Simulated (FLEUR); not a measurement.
# Li2CuO2: which magnetic order is lowest

Aim: find out whether Li2CuO2 carries moments, and which collinear order costs least.

Program: FLEUR MaX-R8.1. Level of theory: LDA (VWN) with U = 6 eV on Cu d; all-electron FLAPW, Dirac cores, scalar-relativistic bands. Results are calculated unless marked as measured.

**Measured values to reproduce.**

“Oxygen Moment Formation and Canting in Li2CuO2” (2003, arxiv:cond-mat/0308209) quotes from earlier work for Li2CuO2, orthorhombic Immm (polycrystalline, earlier study, 1.5 K): moment (ordered moment attributed solely to Cu) 0.96 ± 0.04 μB [earlier literature powder value; whole moment attributed to Cu, oxygen moment neglected].

## 1. Set-up

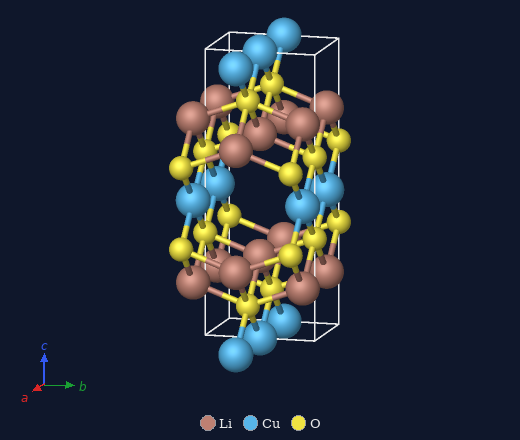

The cell as given, slightly off an axis (lithium pink, copper blue, oxygen yellow). 2×1×1 cells are drawn. This picture shows the conventional cell, with its axes. Some periodic images of atoms are drawn too.

Coordinates:

```cif
data_structure
_symmetry_space_group_name_H-M 'P 1'
_symmetry_Int_Tables_number 1
_cell_length_a 5.2314
_cell_length_b 5.2314
_cell_length_c 5.2314
_cell_angle_alpha 148.270
_cell_angle_beta 139.113
_cell_angle_gamma 52.660
_cell_volume 49.01
loop_
_atom_site_label
_atom_site_type_symbol
_atom_site_fract_x
_atom_site_fract_y
_atom_site_fract_z
_atom_site_occupancy
Li1 Li 0.78690 0.28690 0.50000 1
Li2 Li 0.21310 0.71310 0.50000 1
Cu3 Cu 0.50000 0.00000 0.50000 1
O4 O 0.35770 0.35770 0.00000 1
O5 O 0.64230 0.64230 0.00000 1
```

## 2. Start 1: ferro +

The parallel start comes first: it shows whether parallel moments hold. The U counters the self-interaction that shrinks the moments of a localised shell.

inpgen writes inp.xml from crystal.txt; cutoffs, mixing, functional, smearing and local orbitals are then set in the file. The k list default-1 (kpts.xml, not shown) is a Γ-centred 10×10×10 mesh; where the ranks do not divide the number of points, some are split in two of half the weight.

File inp.xml:

```
<?xml version="1.0" encoding="UTF-8" standalone="no"?>
<fleurInput fleurInputVersion="0.39">
   <comment>
      Li2CuO2
   </comment>
   <calculationSetup>
      <cutoffs Kmax="4.4" Gmax="13.2" GmaxXC="13.2" numbands="0"/>
      <scfLoop itmax="130" minDistance="0.0001" maxIterBroyd="15" imix="Anderson" alpha="0.05" precondParam="0.0" spinf="2.0" sdNocoIR="T"/>
      <coreElectrons ctail="T" frcor="F" kcrel="0" coretail_lmax="0"/>
      <xcFunctional name="vwn" relativisticCorrections="F"/>
      <magnetism jspins="2"/>
      <soc l_soc="F" theta="0.0" phi="0.0" spav="F"/>
      <expertModes spex="0" secvar="F"/>
      <geometryOptimization l_f="F" forcealpha="1.0" forcemix="BFGS" epsdisp="0.00001" epsforce="0.00001"/>
      <ldaU l_linMix="F" mixParam="0.05" spinf="1.0"/>
   </calculationSetup>
   <cell>
      <bzIntegration valenceElectrons="25.0" mode="hist" fermiSmearingEnergy="0.00293995">
         <kPointListSelection listName="default-1"/>
         <xi:include xmlns:xi="http://www.w3.org/2001/XInclude" href="kpts.xml"> </xi:include>
      </bzIntegration>
      <xi:include xmlns:xi="http://www.w3.org/2001/XInclude" href="sym.xml"> </xi:include>
      <bulkLattice scale="1.0">
         <bravaisMatrix>
            <row-1>   -2.7025162280517057     3.4529737152834805     8.8603588804120186</row-1>
            <row-2>    2.7025162280517057    -3.4529737152834805     8.8603588804120186</row-2>
            <row-3>    2.7025162280517057     3.4529737152834805    -8.8603588804120186</row-3>
         </bravaisMatrix>
      </bulkLattice>
   </cell>
   <atomSpecies>
      <species name="Lithium (Li)" element="Li" atomicNumber="3">
         <mtSphere radius="1.79" gridPoints="593" logIncrement="0.016"/>
         <atomicCutoffs lmax="6" lnonsphr="4"/>
         <electronConfig flipSpins="F">
            <coreConfig>(1s1/2)</coreConfig>
            <valenceConfig>(2s1/2)</valenceConfig>
            <stateOccupation state="(2s1/2)" spinUp="0.500000" spinDown="0.500000"/>
         </electronConfig>
         <energyParameters s="2" p="2" d="3" f="4"/>
      </species>
      <species name="Copper (Cu1.000" element="Cu" atomicNumber="29">
         <mtSphere radius="1.81" gridPoints="599" logIncrement="0.02"/>
         <atomicCutoffs lmax="8" lnonsphr="6"/>
         <electronConfig flipSpins="F">
            <coreConfig>(1s1/2) (2s1/2) (2p1/2) (2p3/2) (3s1/2) (3p1/2) (3p3/2)</coreConfig>
            <valenceConfig>(4s1/2) (3d3/2) (3d5/2)</valenceConfig>
            <stateOccupation state="(4s1/2)" spinUp="1.0" spinDown="0.0"/>
         </electronConfig>
         <energyParameters s="4" p="4" d="3" f="4"/>
         <ldaU l="2" U="6.0" J="0.0" l_amf="F"/>
      </species>
      <species name="Oxygen (O)" element="O" atomicNumber="8">
         <mtSphere radius="1.79" gridPoints="593" logIncrement="0.018"/>
         <atomicCutoffs lmax="6" lnonsphr="4"/>
         <electronConfig flipSpins="F">
            <coreConfig>(1s1/2)</coreConfig>
            <valenceConfig>(2s1/2) (2p1/2) (2p3/2)</valenceConfig>
            <stateOccupation state="(2p1/2)" spinUp="0.666667" spinDown="0.666667"/>
            <stateOccupation state="(2p3/2)" spinUp="1.333333" spinDown="1.333333"/>
         </electronConfig>
         <energyParameters s="2" p="2" d="3" f="4"/>
      </species>
   </atomSpecies>
   <atomGroups>
      <atomGroup species="Lithium (Li)">
         <relPos label="                   1">-.2131000000 .2869000000 1.000/2.000</relPos>
         <relPos label="                   2">.2131000000 -.2869000000 1.000/2.000</relPos>
         <force calculate="T" relaxXYZ="TTT"/>
      </atomGroup>
      <atomGroup species="Copper (Cu1.000">
         <relPos label="                   3">1.000/2.000 .0000000000 1.000/2.000</relPos>
         <force calculate="T" relaxXYZ="TTT"/>
      </atomGroup>
      <atomGroup species="Oxygen (O)">
         <relPos label="                   4">.3577000000 .3577000000 .0000000000</relPos>
         <relPos label="                   5">-.3577000000 -.3577000000 .0000000000</relPos>
         <force calculate="T" relaxXYZ="TTT"/>
      </atomGroup>
   </atomGroups>
   <output dos="F" band="F" slice="F">
      <bandDOS minEnergy="-.5*Htr" maxEnergy="0.5*Htr" sigma="0.015" storeEVData="T"/>
      <plotting iplot="0" polar="F">
         <plot TwoD="T" vec1="  1.0  0.0  0.0" vec2="  0.0  1.0  0.0" vec3="  0.0  0.0  1.0" zero="  0.0  0.0  0.0" file="plot"/>
      </plotting>
      <moessbauerParams electricFieldGradient="F" isomerShift="F" coreHyperfine="F" valenceHyperfine="F"/>
   </output>
</fleurInput>
```

File crystal.txt:

```
Li2CuO2
&input film=F cartesian=F /
-1.43011000000  1.82723500000  4.68870000000
1.43011000000  -1.82723500000  4.68870000000
1.43011000000  1.82723500000  -4.68870000000
1.8897261246
1.0 1.0 1.0

5
3 0.78690000000  0.28690000000  0.50000000000
3 0.21310000000  0.71310000000  0.50000000000
29 0.50000000000  0.00000000000  0.50000000000 : 1.000
8 0.35770000000  0.35770000000  0.00000000000
8 0.64230000000  0.64230000000  0.00000000000

&kpt div1=10 div2=10 div3=10 gamma=T /
```

On the command line:

```bash
$ OMP_NUM_THREADS=1 inpgen -f crystal.txt > inpgen.log  # inp.xml is then edited as shown
$ OMP_NUM_THREADS=1 mpirun -n 8 fleur_MPI > fleur.log
```

What it wrote:

```text
Welcome to FLEUR        (www.flapw.de)
      MaX-Release 8.1          (www.max-centre.eu)

 ========== k-point set info ==========
 Selected k-point list: default-1
 k-point list type: mesh
 0 x 0 x 0
 Number of k points: 176

 ------------Calculation Setup---------------------------
 Number of MPI-tasks      :            8
 Number of PE/node        :            8
 Number of OMP-threads    :            1
 k-points in parallel     :            8
 pe's per k-point         :            1
 No of k-point loops      :           22
 Eigenvalue solver        :       lapack
 Number of basis functions:          484
 Approximate size of matrices (H+S) per k-point:         0.003 GB
 --------------------------------------------------------
 no density matrix found ... skipping LDA+U
Nuclear radius smaller than smallest radial mesh point for atom type 1 -- skipping its core isomer shift
 Reset of history
 Iteration:     1   Distance:      46.46425434 me/bohr^3
Nuclear radius smaller than smallest radial mesh point for atom type 1 -- skipping its core isomer shift
 Iteration:     2   Distance:      29.59218152 me/bohr^3
Nuclear radius smaller than smallest radial mesh point for atom type 1 -- skipping its core isomer shift
 Iteration:     3   Distance:      25.70819298 me/bohr^3
Nuclear radius smaller than smallest radial mesh point for atom type 1 -- skipping its core isomer shift
 Iteration:     4   Distance:      18.11554821 me/bohr^3
Nuclear radius smaller than smallest radial mesh point for atom type 1 -- skipping its core isomer shift
 Iteration:     5   Distance:      18.11482600 me/bohr^3
Nuclear radius smaller than smallest radial mesh point for atom type 1 -- skipping its core isomer shift
 Iteration:     6   Distance:       8.10577614 me/bohr^3
Nuclear radius smaller than smallest radial mesh point for atom type 1 -- skipping its core isomer shift
 Iteration:     7   Distance:       8.38576357 me/bohr^3
Nuclear radius smaller than smallest radial mesh point for atom type 1 -- skipping its core isomer shift
 Iteration:     8   Distance:       1.41341262 me/bohr^3
Nuclear radius smaller than smallest radial mesh point for atom type 1 -- skipping its core isomer shift
 Iteration:     9   Distance:       1.39668400 me/bohr^3
Nuclear radius smaller than smallest radial mesh point for atom type 1 -- skipping its core isomer shift
 Iteration:    10   Distance:       0.94484004 me/bohr^3
Nuclear radius smaller than smallest radial mesh point for atom type 1 -- skipping its core isomer shift
 Iteration:    11   Distance:       0.75082886 me/bohr^3
Nuclear radius smaller than smallest radial mesh point for atom type 1 -- skipping its core isomer shift
 Iteration:    12   Distance:       0.18042533 me/bohr^3
Nuclear radius smaller than smallest radial mesh point for atom type 1 -- skipping its core isomer shift
 Iteration:    13   Distance:       0.05519663 me/bohr^3
Nuclear radius smaller than smallest radial mesh point for atom type 1 -- skipping its core isomer shift
 Iteration:    14   Distance:       0.03330917 me/bohr^3
Nuclear radius smaller than smallest radial mesh point for atom type 1 -- skipping its core isomer shift
 Iteration:    15   Distance:       0.00474131 me/bohr^3
Nuclear radius smaller than smallest radial mesh point for atom type 1 -- skipping its core isomer shift
 Iteration:    16   Distance:       0.00504176 me/bohr^3
Nuclear radius smaller than smallest radial mesh point for atom type 1 -- skipping its core isomer shift
 Iteration:    17   Distance:       0.00409814 me/bohr^3
Nuclear radius smaller than smallest radial mesh point for atom type 1 -- skipping its core isomer shift
 Iteration:    18   Distance:       0.00226110 me/bohr^3
Nuclear radius smaller than smallest radial mesh point for atom type 1 -- skipping its core isomer shift
 Iteration:    19   Distance:       0.00049510 me/bohr^3
Nuclear radius smaller than smallest radial mesh point for atom type 1 -- skipping its core isomer shift
 Iteration:    20   Distance:       0.00020806 me/bohr^3
Nuclear radius smaller than smallest radial mesh point for atom type 1 -- skipping its core isomer shift
 Iteration:    21   Distance:       0.00010941 me/bohr^3
Nuclear radius smaller than smallest radial mesh point for atom type 1 -- skipping its core isomer shift
 Iteration:    22   Distance:       0.00003988 me/bohr^3

 ********************************************************************
 Run finished successfully
 Stop message:
   all done
 ********************************************************************

--- out.xml (last complete iteration) ---
<iteration numberForCurrentRun="   22" overallNumber="   22">
         [... left out ...]
         <bandgap value="1.3669602727" units="eV"/>
         <sumValenceSingleParticleEnergies value="-2.1499713635" units="Htr"/>
         <FermiEnergy value="0.1264940585" units="Htr"/>
         <valenceDensity>
            <mtCharges spin="1">
               <mtCharge atomType="1" total="0.1413816" s="0.0375649" p="0.0829773" d="0.0166809" f="0.0033207"/>
               <mtCharge atomType="2" total="4.7787993" s="0.0883847" p="0.0704599" d="4.6130738" f="0.0057291"/>
               <mtCharge atomType="3" total="2.9227823" s="0.8508064" p="2.0601902" d="0.0085909" f="0.0022979"/>
            </mtCharges>
            <mtCharges spin="2">
               <mtCharge atomType="1" total="0.1356322" s="0.0364919" p="0.0791951" d="0.0160053" f="0.0031438"/>
               <mtCharge atomType="2" total="4.1116008" s="0.0903246" p="0.0713080" d="3.9434776" f="0.0054930"/>
               <mtCharge atomType="3" total="2.7654794" s="0.8408981" p="1.9149963" d="0.0068771" f="0.0019504"/>
            </mtCharges>
            <spinDependentCharge spin="1" total="13.0000000" interstitial="2.0928730" mtSpheres="10.9071270"/>
            <spinDependentCharge spin="2" total="12.0000000" interstitial="2.0861761" mtSpheres="9.9138239"/>
            <totalCharge value="25.0000000000"/>
         </valenceDensity>
         [... left out ...]
         <allElectronCharges>
            <spinDependentCharge spin="1" total="26.0000000" interstitial="2.1303021" mtSpheres="23.8696979"/>
            <spinDependentCharge spin="2" total="25.0000000" interstitial="2.1240805" mtSpheres="22.8759195"/>
            <totalCharge value="50.9999999251"/>
         </allElectronCharges>
         <magneticMomentsInMTSpheres units="muBohr">
            <globalMagMoment atomType="1" vec="0.00000   0.00000   0.00573"/>
            <localMagMoment atomType="1" vec="0.00000   0.00000   0.00573"/>
            <globalMagMoment atomType="2" vec="0.00000   0.00000   0.66775"/>
            <localMagMoment atomType="2" vec="0.00000   0.00000   0.66775"/>
            <globalMagMoment atomType="3" vec="0.00000   0.00000   0.15729"/>
            <localMagMoment atomType="3" vec="0.00000   0.00000   0.15729"/>
         </magneticMomentsInMTSpheres>
         <moessbauerParams unitsHFF="kG" unitsIS="e/bohr^3" unitsEFG="Htr/bohr^2">
         </moessbauerParams>
         <totalEnergy value="    -1816.9396020656" units="Htr">
            <sumOfEigenvalues value="    -1030.1859747890">
               <coreElectrons value="-1028.0360034256"/>
               <valenceElectrons value="-2.1499713635"/>
            </sumOfEigenvalues>
            <densityCoulombPotentialIntegral value="-2761.3722571911"/>
            <densityEffectivePotentialIntegral value="-2873.5176711460"/>
            <chargeDenXCDenIntegral value="-84.8035952099"/>
            <FockExchangeEnergyValence value="0.0000000000"/>
            <FockExchangeEnergyCore value="0.0000000000"/>
            <atomTypeDependentContributions atomType="1">
               <electronNucleiInteractionDifferentMTs value="16.5308574899"/>
               <MadelungTerm value="-1.6916334549"/>
            </atomTypeDependentContributions>
            <atomTypeDependentContributions atomType="2">
               <electronNucleiInteractionDifferentMTs value="1979.4595935911"/>
               <MadelungTerm value="-16.8425375994"/>
            </atomTypeDependentContributions>
            <atomTypeDependentContributions atomType="3">
               <electronNucleiInteractionDifferentMTs value="178.1909876997"/>
               <MadelungTerm value="-2.9097115600"/>
            </atomTypeDependentContributions>
            <dftUCorrection value="-0.8437467778"/>
            <tkbTimesEntropy value="0.0000000000"/>
            <freeEnergy value="-1816.9396020656"/>
            <extrapolationTo0K value="-1816.9396020656"/>
         </totalEnergy>
         <ldaUDensityMatrix>
            <densityMatrixFor spin="1" atomType="2" uIndex="1" l="2" U="6.00000000" J="0.00000000">
               (+0.90788,+0.00000) (+0.00000,+0.00000) (-0.01036,+0.00000) (+0.00000,+0.00000) (-0.01344,+0.00000)
               (+0.00000,+0.00000) (+0.93944,+0.00000) (+0.00000,+0.00000) (-0.02025,+0.00000) (+0.00000,+0.00000)
               (-0.01036,+0.00000) (+0.00000,+0.00000) (+0.91844,+0.00000) (+0.00000,+0.00000) (-0.01036,+0.00000)
               (+0.00000,+0.00000) (-0.02025,+0.00000) (+0.00000,+0.00000) (+0.93944,+0.00000) (+0.00000,+0.00000)
               (-0.01344,+0.00000) (+0.00000,+0.00000) (-0.01036,+0.00000) (+0.00000,+0.00000) (+0.90788,+0.00000)
            </densityMatrixFor>
            <densityMatrixFor spin="2" atomType="2" uIndex="1" l="2" U="6.00000000" J="0.00000000">
               (+0.90113,+0.00000) (+0.00000,+0.00000) (-0.01234,+0.00000) (+0.00000,+0.00000) (-0.01600,+0.00000)
               (+0.00000,+0.00000) (+0.61384,+0.00000) (+0.00000,+0.00000) (+0.30093,+0.00000) (+0.00000,+0.00000)
               (-0.01234,+0.00000) (+0.00000,+0.00000) (+0.91352,+0.00000) (+0.00000,+0.00000) (-0.01234,+0.00000)
               (+0.00000,+0.00000) (+0.30093,+0.00000) (+0.00000,+0.00000) (+0.61384,+0.00000) (+0.00000,+0.00000)
               (-0.01600,+0.00000) (+0.00000,+0.00000) (-0.01234,+0.00000) (+0.00000,+0.00000) (+0.90113,+0.00000)
            </densityMatrixFor>
         </ldaUDensityMatrix>
         <ldaUDensityMatrixConvergence>
            <distance spin="1" distance="0.000001"/>
            <distance spin="2" distance="0.000002"/>
         </ldaUDensityMatrixConvergence>
         <densityConvergence units="me/bohr^3">
            <chargeDensity spin="1" distance="0.0000244174"/>
            <chargeDensity spin="2" distance="0.0000307607"/>
            <overallChargeDensity distance="0.0000386615"/>
            <spinDensity distance="0.0000398766"/>
         </densityConvergence>
      </iteration>
```

Elapsed: 75 s, on 8 MPI ranks of AMD EPYC 7B13 (Zen 3), shared host; peak memory 0.58 GiB.

Spin moment in the muffin-tin sphere by atom:

```csv
atom,spin moment in the muffin-tin sphere (μB)
Li1,0.006
Li2,0.006
Cu3,0.668
O4,0.157
O5,0.157
```

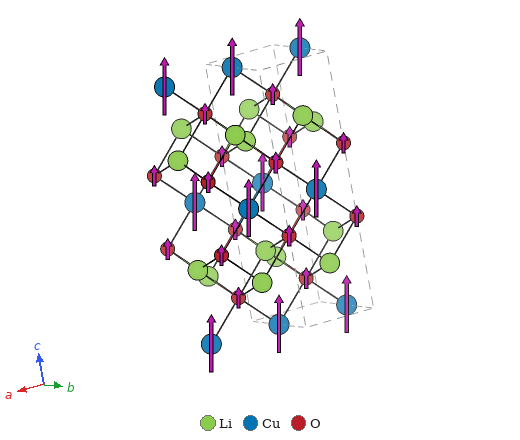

Spin moment in the muffin-tin sphere as arrows, the longest 0.668 μB. Up and down stand for the sign. Arrows give size and sign along the axis of quantisation, drawn up and down the page. Each arrow also spans its atom, so small moments look longer than they are. 2×1×1 conventional cells are drawn. Some periodic images of atoms are drawn too.

Numbers from this step:

```yaml
free_energy: -49441.4453 eV
program_s_band_gap_on_this_mesh_in_a_metal_only_a_level_spacing: 1.367 eV
net_moment: 1 μB
final_state: ferromagnetic
```

After 22 cycles the largest moment stands at 0.668 μB.

[end of part 1 of 3]

[Logs and program files are shortened in this print: banners, set-up blocks, solver, clock and traceback lines can be left out without a mark of their own.]

[Logs are printed without paths, hosts, clocks, repeated set-up lines and the standing remarks that a program may print on its own settings, such as how far it seeks lower states.]

[Hosts, paths, dates, database ids (printed as entryN), source tags and the programs' standing remarks are cut or masked in the printed files.]

[Where a cell is said to come from a database of computed structures, the database is the Materials Project.]
